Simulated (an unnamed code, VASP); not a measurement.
# KBr: VASP beside the unnamed code

Aim: how closely do two programs agree when they are given the same cell, functional and k mesh? The cell comes out of the VASP series on this material, whose earlier steps may have relaxed, scaled or displaced it; both programs get it as it stands.

Method: plane waves, with VASP 6.6.1 beside it; single point at LDA, band structure at LDA, spin-orbit coupling and single point at LDA, spin-orbit coupling, in the unnamed code.

## Step 1: The starting structure

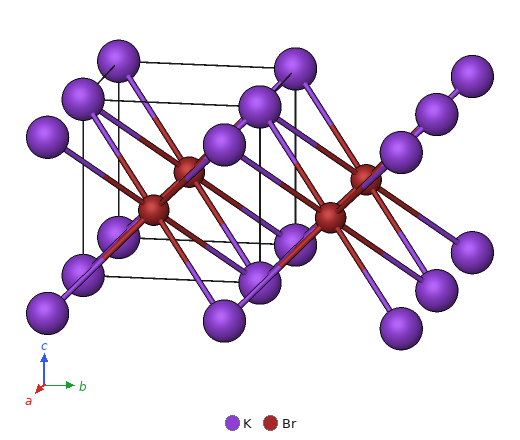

The starting structure, seen slightly off an axis (potassium purple, bromine red). 2×2×1 cells are drawn. Some periodic images of atoms are drawn too.

Coordinates:

```cif
data_structure
_symmetry_space_group_name_H-M 'P 1'
_symmetry_Int_Tables_number 1
_cell_length_a 4.0435
_cell_length_b 4.0435
_cell_length_c 4.0435
_cell_angle_alpha 90.000
_cell_angle_beta 90.000
_cell_angle_gamma 90.000
_cell_volume 66.11
loop_
_atom_site_label
_atom_site_type_symbol
_atom_site_fract_x
_atom_site_fract_y
_atom_site_fract_z
_atom_site_occupancy
K1 K 0.00000 0.00000 0.00000 1
Br2 Br 0.50000 0.50000 0.50000 1
```

## Step 2: VASP: single point, LDA

A single point gives forces, pressure and levels at one fixed geometry, so differences don't come from the geometry; what else differs is listed under the comparison.

Lines of VASP's logs that name or quote its potential files are left out.

Input file INCAR:

```
SYSTEM = KBr
PREC = Accurate
ENCUT = 400
EDIFF = 1E-08
NELM = 100
ISMEAR = 0
SIGMA = 0.02
LREAL = .FALSE.
ALGO = Normal
GGA = CA
NBANDS = 14
LORBIT = 11
LWAVE = .FALSE.
LCHARG = .FALSE.
KPAR = 4
```

Input file POSCAR:

```
KBr
1.0
    4.0434990000      0.0000000000      0.0000000000
    0.0000000000      4.0434990000      0.0000000000
    0.0000000000      0.0000000000      4.0434990000
K Br
1 1
Direct
    0.0000000000      0.0000000000      0.0000000000
    0.5000000000      0.5000000000      0.5000000000
```

Input file KPOINTS:

```
Automatic mesh
0
Gamma
8 8 8
0 0 0
```

Input file KPOINTS_OPT:

```
points round the band edges
26
Reciprocal
  0.5000000000   0.5000000000   0.0000000000 1
  0.0000000000   0.0000000000   0.0000000000 1
  0.4948516572   0.5000000000   0.0000000000 1
  0.5051483428   0.5000000000   0.0000000000 1
  0.5000000000   0.4948516572   0.0000000000 1
  0.5000000000   0.5051483428   0.0000000000 1
  0.5000000000   0.5000000000  -0.0051483428 1
  0.5000000000   0.5000000000   0.0051483428 1
  0.4806937144   0.5000000000   0.0000000000 1
  0.5193062856   0.5000000000   0.0000000000 1
  0.5000000000   0.4806937144   0.0000000000 1
  0.5000000000   0.5193062856   0.0000000000 1
  0.5000000000   0.5000000000  -0.0193062856 1
  0.5000000000   0.5000000000   0.0193062856 1
 -0.0051483428   0.0000000000   0.0000000000 1
  0.0051483428   0.0000000000   0.0000000000 1
  0.0000000000  -0.0051483428   0.0000000000 1
  0.0000000000   0.0051483428   0.0000000000 1
  0.0000000000   0.0000000000  -0.0051483428 1
  0.0000000000   0.0000000000   0.0051483428 1
 -0.0193062856   0.0000000000   0.0000000000 1
  0.0193062856   0.0000000000   0.0000000000 1
  0.0000000000  -0.0193062856   0.0000000000 1
  0.0000000000   0.0193062856   0.0000000000 1
  0.0000000000   0.0000000000  -0.0193062856 1
  0.0000000000   0.0000000000   0.0193062856 1
```

The projector-augmented-wave data sets are K_sv and Br (LDA family, release 64).

Run with:

```console
mpirun -np 4 vasp_std
```

Numbers of over 12 decimals in the logs are rounded to 6 here.

The log of the run:

```text
[banner, memory and clock lines left out]
running    4 mpi-ranks, on    1 nodes
 distrk:  each k-point on    1 cores,    4 groups
 distr:  one band on    1 cores,    1 groups

 POSCAR found type information on POSCAR K Br
 POSCAR found :  2 types and       2 ions
 LDA part: xc-table for (Slater(with rela. corr.)+CA(PZ))
 , standard interpolation
 POSCAR, INCAR and KPOINTS ok, starting setup
 FFT: planning ... GRIDC
 FFT: planning ... GRID_SOFT
 FFT: planning ... GRID
 WAVECAR not read
 entering main loop
       N       E                     dE             d eps       ncg     rms          rms(c)
DAV:   1     0.837673021102E+02    0.83767E+02   -0.59850E+03   980   0.830E+02
DAV:   2    -0.191520734392E+01   -0.85683E+02   -0.79921E+02  1260   0.230E+02
DAV:   3    -0.672224660875E+01   -0.48070E+01   -0.47837E+01  1364   0.463E+01
DAV:   4    -0.689205133121E+01   -0.16980E+00   -0.16976E+00  1458   0.839E+00
DAV:   5    -0.689353042273E+01   -0.14791E-02   -0.14791E-02  1334   0.839E-01    0.271E+00
DAV:   6    -0.672185813958E+01    0.17167E+00   -0.14158E-01  1196   0.235E+00    0.206E+00
DAV:   7    -0.668672121586E+01    0.35137E-01   -0.63614E-02  1214   0.172E+00    0.104E+00
DAV:   8    -0.668454654621E+01    0.21747E-02   -0.12082E-02  1374   0.806E-01    0.126E-01
DAV:   9    -0.668445813026E+01    0.88416E-04   -0.58487E-04  1358   0.166E-01    0.625E-02
DAV:  10    -0.668448160791E+01   -0.23478E-04   -0.91430E-05  1156   0.834E-02    0.149E-02
DAV:  11    -0.668448032705E+01    0.12809E-05   -0.32597E-06  1362   0.117E-02    0.806E-03
DAV:  12    -0.668447996472E+01    0.36233E-06   -0.23639E-06  1142   0.112E-02    0.126E-03
DAV:  13    -0.668447998761E+01   -0.22887E-07   -0.69016E-08  1228   0.256E-03    0.932E-04
DAV:  14    -0.668447998739E+01    0.21328E-09   -0.15914E-08  1054   0.756E-04
   1 F= -.66844800E+01 E0= -.66844800E+01  d E =-.880695E-14
 Start KPOINTS_OPT (optional k-point list driver)
k-point batch [1-26\26]
       N       E                     dE             ncg
DAV:   1    -0.150177428954E+04   -0.82239E+04      728
DAV:   2    -0.385952738731E+04   -0.23578E+04      944
DAV:   3    -0.398737063292E+04   -0.12784E+03      970
DAV:   4    -0.399175026281E+04   -0.43796E+01     1094
DAV:   5    -0.399179768913E+04   -0.47426E-01      982
DAV:   6    -0.399179937937E+04   -0.16902E-02     1076
DAV:   7    -0.399179938779E+04   -0.84141E-05     1002
DAV:   8    -0.399179938793E+04   -0.14311E-06     1044
DAV:   9    -0.399179938794E+04   -0.48581E-08      748
```

OUTCAR, selected parts (step 2):

```text
ion  position               nearest neighbor table
   1  0.000  0.000  0.000-
   2  0.500  0.500  0.500-

  LATTYP: Found a simple cubic cell.
 ALAT       =     4.0434990000

 Subroutine GETGRP returns: Found 48 space group operations
 (whereof 48 operations were pure point group operations)

The static configuration has the point symmetry O_h .

 Found     35 irreducible k-points:

   k-points           NKPTS =     35   k-points in BZ     NKDIM =     35   number of bands    NBANDS=     14

   dimension x,y,z NGX =    28 NGY =   28 NGZ =   28
   dimension x,y,z NGXF=    56 NGYF=   56 NGZF=   56

   ENCUT  =  400.0 eV  29.40 Ry    5.42 a.u.   6.59  6.59  6.59*2*pi/ulx,y,z

   NELECT =      16.0000    total number of electrons

 k-points in reciprocal lattice and weights: Automatic mesh
   0.00000000  0.00000000  0.00000000       0.002
   0.12500000  0.00000000  0.00000000       0.012
   0.25000000  0.00000000  0.00000000       0.012
   0.37500000  0.00000000  0.00000000       0.012
   0.50000000  0.00000000  0.00000000       0.006
   0.12500000  0.12500000  0.00000000       0.023
   0.25000000  0.12500000  0.00000000       0.047
   0.37500000  0.12500000  0.00000000       0.047
   0.50000000  0.12500000  0.00000000       0.023
[...]
0.50000000  0.50000000  0.37500000       0.012
   0.50000000  0.50000000  0.50000000       0.002

 average (electrostatic) potential at core
       1 -36.1790       2 -70.3659

 E-fermi :  -0.8320

 k-point     1 :       0.0000    0.0000    0.0000
  band No.  band energies     occupation
    ...
      4     -12.8581      2.00000
      5     -12.8581      2.00000
      6      -1.1964      2.00000
      7      -1.1964      2.00000
      8      -1.1964      2.00000
      9       2.5543      0.00000
     10       4.6530      0.00000
     11       4.6530      0.00000
     12       8.5824      0.00000
     13       8.5824      0.00000
    ...

 k-point     2 :       0.1250    0.0000    0.0000
  band No.  band energies     occupation
    ...
      4     -12.8550      2.00000
      5     -12.8358      2.00000
      6      -1.5531      2.00000
      7      -1.1926      2.00000
      8      -1.1926      2.00000
      9       2.9461      0.00000
     10       4.7724      0.00000
     11       4.9806      0.00000
     12       8.5242      0.00000
     13       8.5242      0.00000
    ...

 k-point     3 :       0.2500    0.0000    0.0000
  band No.  band energies     occupation
    ...
      4     -12.8477      2.00000
      5     -12.7809      2.00000
      6      -2.2246      2.00000
      7      -1.1836      2.00000
      8      -1.1836      2.00000
      9       3.7753      0.00000
     10       5.1186      0.00000
     11       5.7628      0.00000
     12       8.4418      0.00000
     13       8.4418      0.00000
    ...

  Total       -1.0832830     -1.0832830     -1.0832830     -0.0000000     -0.0000000     -0.0000000
  in kB      -26.2530928    -26.2530928    -26.2530928     -0.0000000     -0.0000000     -0.0000000
  external PRESSURE =     -26.2530928 kB  Pullay stress =       0.0000000 kB

  energy-cutoff  :      400.00
  volume of cell :       66.11
      direct lattice vectors                 reciprocal lattice vectors
     4.043499000  0.000000000  0.000000000     0.247310559  0.000000000  0.000000000
     0.000000000  4.043499000  0.000000000     0.000000000  0.247310559  0.000000000
     0.000000000  0.000000000  4.043499000     0.000000000  0.000000000  0.247310559

 POSITION                                       TOTAL-FORCE (eV/Angst)
 -----------------------------------------------------------------------------------
      0.00000      0.00000      0.00000         0.000000      0.000000      0.000000
      2.02175      2.02175      2.02175         0.000000      0.000000      0.000000
 -----------------------------------------------------------------------------------
    total drift:                               -0.000000      0.000000      0.000000

  FREE ENERGIE OF THE ION-ELECTRON SYSTEM (eV)
  ---------------------------------------------------
  free  energy   TOTEN  =        -6.6844799874 eV

  energy  without entropy=       -6.6844799874  energy(sigma->0) =       -6.68447999

 total charge
# of ion       s       p       d       tot
------------------------------------------
    1        1.953   5.553   0.021   7.527
    2        1.603   3.258   0.002   4.862
--------------------------------------------------
tot          3.556   8.810   0.023  12.389

[... 3 further parts left out ...]
```

The run ends at a pressure of -2.63 GPa.

## Step 3: unnamed code: single point, LDA

The unnamed code runs on its default PAW (the set named soft_2) files.

The same cell, functional (in two slightly different forms), mesh and smearing now go to the unnamed code, which takes its cutoff from its data sets.

Input file input.yaml:

```yaml
crystal:
  lattice:
    - [4.043499, 0.0, 0.0]
    - [0.0, 4.043499, 0.0]
    - [0.0, 0.0, 4.043499]
  atoms:
    - { symbol: K, position: [0.0, 0.0, 0.0] }
    - { symbol: Br, position: [0.5, 0.5, 0.5] }
hamiltonian:
  xc: lda
  pseudopotentials: { kind: paw }
kpoints:
  mp_grid: { grid: [8, 8, 8] }
scf:
  occupations: { method: gaussian, width: 0.02 }
  n_extra_bands: 4
output:
  forces: true
  stress: true
  eigenvalues: true
```

Run with:

```console
dft run input.yaml --threads 2 --pin off --max-ram 4608MiB --backend cpu --events-out ev --progress --plain --runs-dir out
```

The log of the run:

```text
scf.n_extra_bands = 4 over 8 filled bands (N_el = 16.0): the run solves 12 bands
Engine: dft, aarch64-unknown-linux-gnu
Pseudopotentials: kind: paw
Pseudopotential: K, paw, valence charge 9, recommended cutoff 420 eV (normal), K.paw
Pseudopotential: Br, paw, valence charge 7, recommended cutoff 420 eV (normal), Br.paw
Functional definition: SPW92
  exchange = slater_x
  correlation = pw_c
Crystal: 2 atoms, lattice volume = 66.111 Å³
Basis set: ecut = 420 eV, 1309 PW (Γ)
Bands: 12, of which v1, the nominal top of the filled ones, is band 8 counted from 1 (7 counted from 0)
Symmetry: 48 space group operations
Space group: Pm-3m (ITA 221), of the structure as read, at distance tolerance 4.0e-5 Å
k-points: 35 of 512
Non-local potential: K, projectors of the file, l = 0: 3, l = 1: 2, l = 2: 2
Non-local potential: Br, projectors of the file, l = 0: 2, l = 1: 2, l = 2: 2
PAW form: soft (Blöchl's): semilocal exchange-correlation on the pseudo side does not see the compensation charge
PAW frozen core: K, regenerated for the run's functional, and the local potential with it (the file was generated under x = pbe(κ = 0.804, μ = 0.219515), c = pbe(β = 0.066725))
PAW frozen core: Br, regenerated for the run's functional, and the local potential with it (the file was generated under x = pbe(κ = 0.804, μ = 0.219515), c = pbe(β = 0.066725))
PAW one-centre angular grid: K, 110 points (default); XC on 64 Gauss nodes
PAW one-centre angular grid: Br, 110 points (default); XC on 64 Gauss nodes
Initial density: superposition of atomic densities (neutral atoms: chi_scale 0, normalization atom), corrected by the library's trained network
Initial wavefunctions: pseudopotential atomic-orbital guess
Functional: x = slater, c = lda
SCF iter   1: F=—  HF=-4193.484881 eV  |F-HF|=—  |Δ(HF+E_count)|=         —  Δρ=4.91e-3  dr2=1.11e-2  ethr=1.77e-3  ⟨swp⟩=7.3  Hψ=2996  notcnv=0
preconditioner: auto → none  [insulator: Δε(μ)=3.420 eV  Ē_g=14.353 eV  σ=0.020 eV  W_gap=1.00  n_scr=6 (ndim 8)  ℏωp=17.1 eV  f_vac=0.009  D(μ)=0.00/eV (n_scr^D=0)  ε∞_Penn≈2.4]
SCF iter   2: F=—  HF=-4193.481921 eV  |F-HF|=—  |Δ(HF+E_count)|=   2.96e-3  Δρ=2.41e-3  dr2=1.80e-3  ethr=6.92e-5  ⟨swp⟩=2.7  Hψ=989  notcnv=0
SCF iter   3: F=—  HF=-4193.481506 eV  |F-HF|=—  |Δ(HF+E_count)|=   4.15e-4  Δρ=3.26e-4  dr2=7.94e-5  ethr=1.12e-5  ⟨swp⟩=1.1  Hψ=434  notcnv=0
SCF iter   4: F=—  HF=-4193.481487 eV  |F-HF|=—  |Δ(HF+E_count)|=   1.87e-5  Δρ=4.78e-5  dr2=1.36e-6  ethr=4.96e-7  ⟨swp⟩=2.0  Hψ=548  notcnv=0
iter 5 did not close the SCF: its close was put off for the readings that it lacked (scf_convergence_deferred on its scf_iter line)
SCF iter   5: F=-4193.481487 eV  HF=-4193.481487 eV  |F-HF|=3.23e-9  |Δ(HF+E_count)|=   3.65e-7  Δρ=1.62e-5  dr2=3.77e-8  ethr=8.47e-9  ⟨swp⟩=2.1  Hψ=672  notcnv=0
SCF iter   6: F=-4193.481487 eV  HF=-4193.481487 eV  |F-HF|=9.19e-10  |Δ(HF+E_count)|=   5.71e-9  Δρ=2.05e-6  dr2=1.61e-9  ethr=2.35e-10  ⟨swp⟩=3.1  Hψ=1674  notcnv=0
SCF 1 converged in 6 iterations: F = -4193.481487 eV  dr2 = 1.61e-9
  greatest PAW one-centre occupation: 0.985 electrons in one spin orbital (limit 2), on the K atom at site 0 (counted from 0), in its partial waves of l = 0
SCF converged after 6 iterations
Free energy (F): -4193.481487 eV
Harris-Foulkes:  -4193.481487 eV  (|F-HF|=9.19e-10)
Internal energy: -4193.481487 eV  (E = F + TS)
E sigma→0 (E₀):  -4193.481487 eV
Fermi energy:    3.744486 eV
--- Per-component energies (eV) ---
  E_band       = -127.410110
  E_kinetic    = 387.104016
  E_local      = -776.971479  (includes V_loc(G=0)·N_el)
  E_nonlocal   = 86.912090
  E_hartree    = 243.338525
  E_xc         = -394.387896
  E_vxc        = -268.627918  (∫ρ·V_xc dr)
  E_paw        = -2903.253649  (= ΣΔE_a)
  E_vpaw       = -42.504110  (= ΣTr[D̂ρ^β])
  E_aug_tail   = -0.000003  (compensation charges beyond the density's cutoff)
  E_ewald      = -836.687102
  E_core_change = 0.464011  (= ΣΔE_core)
  E_smearing   = -0.000000  (= −TS)
  E_closure    = -0.000000  (closes the sum)
  Σ components = -4193.481487   (vs F -4193.481487, Δ=0.00e0)
--- Forces (eV/Å), atoms counted from 1 ---
  atom   1  K     -0.00000000     0.00000000    -0.00000000
  atom   2  Br    -0.00000000     0.00000000     0.00000000
  max |Σ_I F_I| component: 4.11e-31 eV/Å
--- Stress (GPa, compression-positive) ---
       -2.642699      -0.000000       0.000000
       -0.000000      -2.642699       0.000000
        0.000000       0.000000      -2.642699
  P = ⅓ Tr σ = -2.6427 GPa (-26.427 kbar)
--- Band table (eV; the first three rows and the last of 35) ---
  k-point 0: bands = [... 4 lower, -9.9316, 1.7399, 1.7399, 1.7399, 5.4806, 7.5996, 7.5996, 11.4862]
  k-point 1: bands = [... 4 lower, -9.9112, 1.3835, 1.7437, 1.7437, 5.8728, 7.7188, 7.9260, 11.4300]
  k-point 2: bands = [... 4 lower, -9.8602, 0.7130, 1.7526, 1.7526, 6.7027, 8.0643, 8.7037, 11.3501]
  k-point 34: bands = [... 4 lower, -10.0489, 0.5460, 0.5460, 0.5460, 9.1133, 9.1133, 9.1133, 11.1776]
```

Elapsed: 0.99 s, on 2 threads of Arm Neoverse V1, shared host; peak memory 0.3 GiB; 1.8 s of CPU time.

The column dr2 measures how far the density is from self-consistency, as an energy; F and HF (Harris–Foulkes) agree once it is small.

The run ends at a pressure of -2.64 GPa.

## Step 4: Comparison

Known differences besides the PAW data sets themselves: the two LDA forms differ slightly; the cutoff is 420 eV in the unnamed code and 400 eV in VASP; the unnamed code makes its cores anew for this functional, VASP keeps those of its LDA data sets. Total energies have different zeros and are not compared.

Compared:

```tsv
quantity	unnamed code	VASP	difference
pressure (GPa)	-2.64	-2.63	-0.02
gap on the k mesh (eV)	3.472	3.482	-0.009
```

The unnamed code's pressure holds a Pulay correction of 0.02 GPa; VASP's holds none.

## Step 5: Looking for the cause

An all-electron run, which needs no data sets, serves as referee.

```tsv
run	difference in gap on the k mesh (eV)
as above	-0.0093
The unnamed code's all-electron LAPW method	-0.0089
```

The further unnamed-code run took 3.8 s on 2 threads of Arm Neoverse V1, shared host.

## Step 6: unnamed code: band structure, LDA, spin-orbit coupling

The same path points are solved in both programs, so levels can be compared one by one.

The cell comes out of the VASP series on this material, whose earlier steps may have relaxed, scaled or displaced it; both programs get it as it stands.

Input file input.yaml:

```yaml
crystal:
  lattice:
    - [4.043499, 0.0, 0.0]
    - [0.0, 4.043499, 0.0]
    - [0.0, 0.0, 4.043499]
  atoms:
    - { symbol: K, position: [0.0, 0.0, 0.0] }
    - { symbol: Br, position: [0.5, 0.5, 0.5] }
hamiltonian:
  xc: lda
  pseudopotentials: { kind: paw_fr }
magnetization:
  noncollinear: true
  spin_orbit: true
kpoints:
  mp_grid: { grid: [8, 8, 8] }
  band_path:
    path:
      - [0.0, 0.0, 0.0]
      - [0.0, 0.1, 0.0]
      - [0.0, 0.2, 0.0]
      - [0.0, 0.3, 0.0]
      - [0.0, 0.43333, 0.0]
      - [0.0, 0.5, 0.0]
      - [0.1, 0.5, 0.0]
      - [0.2, 0.5, 0.0]
      - [0.33333, 0.5, 0.0]
      - [0.43333, 0.5, 0.0]
      - [0.5, 0.5, 0.0]
      - [0.36667, 0.36667, 0.0]
      - [0.26667, 0.26667, 0.0]
      - [0.16667, 0.16667, 0.0]
      - [0.06667, 0.06667, 0.0]
      - [0.03333, 0.03333, 0.03333]
      - [0.13333, 0.13333, 0.13333]
      - [0.23333, 0.23333, 0.23333]
      - [0.33333, 0.33333, 0.33333]
      - [0.46667, 0.46667, 0.46667]
      - [0.46667, 0.5, 0.46667]
      - [0.36667, 0.5, 0.36667]
      - [0.23333, 0.5, 0.23333]
      - [0.13333, 0.5, 0.13333]
      - [0.03333, 0.5, 0.03333]
      - [0.5, 0.5, 0.03333]
      - [0.5, 0.5, 0.16667]
      - [0.5, 0.5, 0.26667]
      - [0.5, 0.5, 0.36667]
      - [0.5, 0.5, 0.5]
    npoints: 1
scf:
  occupations: { method: gaussian, width: 0.02 }
  n_extra_bands: 14
output:
  forces: true
  stress: true
  eigenvalues: true
```

The log of the run:

```text
[...]
non-collinear run that drives no moment, with spin-orbit: no starting moment large enough to seed its density (crystal.atoms[].spin), no starting occupations that ask for one, no magnetisation constraint and no magnetic field, so the semilocal B_xc is pinned to zero
Crystal: 2 atoms, lattice volume = 66.111 Å³
Basis set: ecut = 420 eV, 1309 PW (Γ)
[...]
k-point 0: bands = [... 12 lower, 1.9057, 1.9057, 1.9057, 1.9057, 5.4811, 5.4811, 7.5993, 7.5993, ... 10 higher]
  k-point 1: bands = [... 12 lower, 1.7196, 1.7196, 1.9094, 1.9094, 5.8738, 5.8738, 7.7185, 7.7185, ... 10 higher]
  k-point 2: bands = [... 12 lower, 1.6224, 1.6224, 1.9180, 1.9180, 6.7036, 6.7036, 8.0640, 8.0640, ... 10 higher]
  k-point 34: bands = [... 12 lower, 0.6746, 0.6746, 0.6746, 0.6746, 9.0832, 9.0832, 9.1278, 9.1278, ... 10 higher]
[key lines of the parts left out:]
SCF converged after 7 iterations
Magnetization: |M| = 0.0000 μB,  M = (+0.0000, +0.0000, +0.0000) μB
Free energy (F): -4193.849937 eV
Fermi energy:    3.756369 eV
P = ⅓ Tr σ = -2.6358 GPa (-26.358 kbar)
```

Run time: 11 s. Hardware: 2 threads; peak memory 0.44 GiB.

[end of part 1 of 2]

[Lines on the potential files, build, host, timing and source positions are cut from VASP's logs without a mark.]

[Logs are printed without paths, hosts, clocks, repeated set-up lines and the standing remarks that a program may print on its own settings, such as how far it seeks lower states.]

[Hosts, paths, dates, database ids (printed as entryN), source tags and the programs' standing remarks are cut or masked in the printed files.]
